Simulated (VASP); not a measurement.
# TaTeI: energy above the lowest point against volume scale, fitted and tested on a withheld row

System: TaTeI, 1 Ta, 1 Te and 1 I in the cell, space group P-6m2. From the study “A VASP study of TaTeI (PBE + D3(BJ)): structure first, properties next”.

Method: PBE with D3(BJ); plane waves and PAW (Ta_pv, Te, I); invented cell (VASP 6.6.1). Settings shared by all rows: PAW datasets (Ta_pv, Te, I), PAW release PBE 64, 5×5×7 k-mesh, ENCUT 400 eV, ISMEAR 0, SIGMA 0.05 eV. The k-sampling is coarse for a metal, so the Fermi level, pressures and the shape of the cell carry errors. All values are for a static lattice at zero temperature.

The table, with one value held back:

```
volume scale  energy above the lowest point (meV/atom)
        0.94                                     23.23
        0.96                                         ?
        0.98                                      2.51
           1                                      0.00
        1.02                                      2.21
        1.04                                      8.75
        1.06                                     19.17
```

Q: Fit the rows given and predict the energy above the lowest point at volume scale = 0.96.

**Law.** Energy against volume follows the Birch–Murnaghan form, which is a polynomial in the Eulerian strain: third order, a cubic in t = (V/1)^(−2/3) − 1. In symbols, E = c0 + c1 t + c2 t² + c3 t³, with energy above the lowest point in meV/atom.

**Fit.** Least squares on 6 rows gives c0 = 0.015887, c1 = 5.2371, c2 = 13161.3 and c3 = -4632.51.

```csv
volume scale,t,computed,fit,computed − fit
0.94,0.042113,23.23,23.232,-0.002
0.98,0.01356,2.51,2.495,0.015
1,0,0.00,0.016,-0.016
1.02,-0.013115,2.21,2.221,-0.011
1.04,-0.025808,8.75,8.727,0.023
1.06,-0.038101,19.17,19.179,-0.009
```

The slope vanishes at t = -1.99e-4, so the minimum lies at V = 1 × (1 + t)^(−3/2) = 1.

Shape and fractional positions are held, so this modulus can lie above that of a cell free to relax.

**Prediction.** At volume scale = 0.96, t = 0.027588, so the law predicts 10.080 meV/atom. The computed value is 10.12 meV/atom, 0.040 above the prediction. The row lies between fitted rows, so this is an interpolation. The miss is 2.8 times the rms residual of the fit, 0.014.

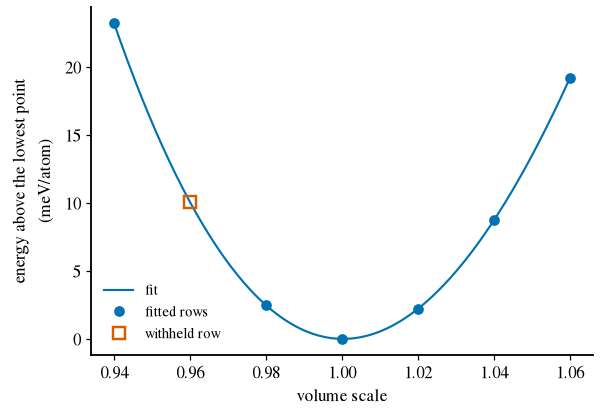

The rows, the fitted law and the withheld row.

Wall times in the study that this comes from, which may hold more runs than are used here (VASP, SCF, PBE+D3(BJ), TaTeI, 3 atoms, k-mesh 5×5×7, cutoff 400 eV): 6 runs, 26 to 32 s each, on 1 MPI rank of Intel Xeon Platinum 8488C (Sapphire Rapids), shared host.

[Lines on the potential files, build, host, timing and source positions are cut from VASP's logs without a mark.]

[Logs are printed without paths, hosts, clocks, repeated set-up lines and the standing remarks that a program may print on its own settings, such as how far it seeks lower states.]

[Hosts, paths, dates, database ids (printed as entryN), source tags and the programs' standing remarks are cut or masked in the printed files.]

[A measured line is paired with the nearest computed mode of its activity, which favours agreement.]

[In band tables of VASP the shares of atoms and orbitals are scaled to a sum of 1 inside the atoms' spheres.]
